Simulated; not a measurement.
A series of runs on MgH2 (P4_2/mnm).

```yaml
crystal:
  lattice:
    - [4.51680, 0.00000, 0.00000]
    - [0.00000, 4.51680, 0.00000]
    - [0.00000, 0.00000, 3.02050]
  atoms:
    - { symbol: Mg, position: [0.00000, 0.00000, 0.00000] }
    - { symbol: Mg, position: [0.50000, 0.50000, 0.50000] }
    - { symbol: H, position: [0.30600, 0.30600, 0.00000] }
    - { symbol: H, position: [0.19400, 0.80600, 0.50000] }
    - { symbol: H, position: [0.69400, 0.69400, 0.00000] }
    - { symbol: H, position: [0.80600, 0.19400, 0.50000] }
```

The cell and positions come from the Crystallography Open Database and are kept as given unless a step says otherwise.

G0W0 on PBE, 4×4×6 mesh, hard PAW files, bands and screening cutoff raised together. Program: an electronic-structure code.

```
               run  1000 / bands  G0W0 gap (eV)
1048 bands, 380 eV        0.9542          6.034
 378 bands, 190 eV         2.646          5.970
 173 bands, 110 eV          5.78          5.874
```

Fit the values against 1000 / bands by a straight line and predict the withheld run, 632 bands, 270 eV (1000 / bands = 1.582). How good is the prediction?

Least squares: the means are x = 3.127 and y = 5.959 eV; Σ(x − x̄)(y − ȳ) = -0.3942 and Σ(x − x̄)² = 11.99, so the slope is -0.03287.

G0W0: 6.062 −0.0329 x eV, with an r.m.s. residual of 0.004 eV. It predicts 6.010 eV; the run gave 6.009 eV, a miss of −0.001 eV, 1 % of the range of the series. The prediction is good.

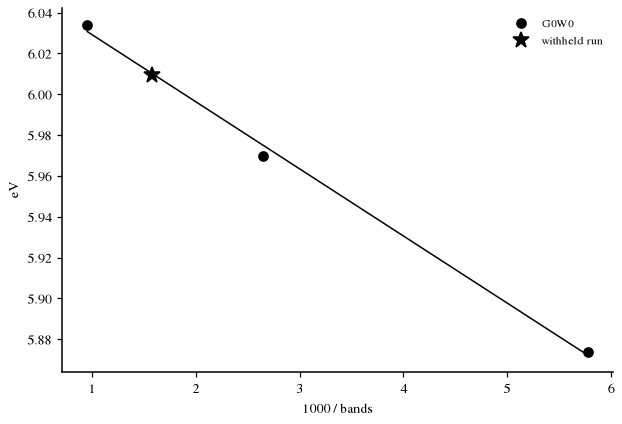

The fit and the withheld run.

The intercept estimates the gap at the basis limit on this mesh; the two highest rungs alone give 6.072 eV.

Limits: not at the basis limit.

Measured cost of this study's runs, whether or not they are used above (G0W0, PBE, MgH2, 6 atoms, k-mesh 4×4×6, cutoff 800 eV, contour deformation), all on 1 × NVIDIA H100 80GB HBM3 (shared by up to 3 runs) with 4 threads of AMD EPYC 7R13 (Zen 3), shared host:

| empty bands | screening cutoff | wall time |
| --- | --- | --- |
| 161 | 110 eV | 19 s |
| 366 | 190 eV | 31 s |
| 620 | 270 eV | 42 s |
| 1036 | 380 eV | 2.9 min |

[Paths, hosts, dates, memory and timing lines, banners, echoed tables and standing remarks are left out of the program output.]

[Logs are printed without paths, hosts, clocks, repeated set-up lines and the standing remarks that a program may print on its own settings, such as how far it seeks lower states.]

[Runs of the session that timed out or met a known fault of the program may be left out.]

[Cells called generated may have been cut or substituted from an entry of the Crystallography Open Database or the Materials Project.]

[Hosts, paths, dates, database ids (printed as entryN), source tags and the programs' standing remarks are cut or masked in the printed files.]
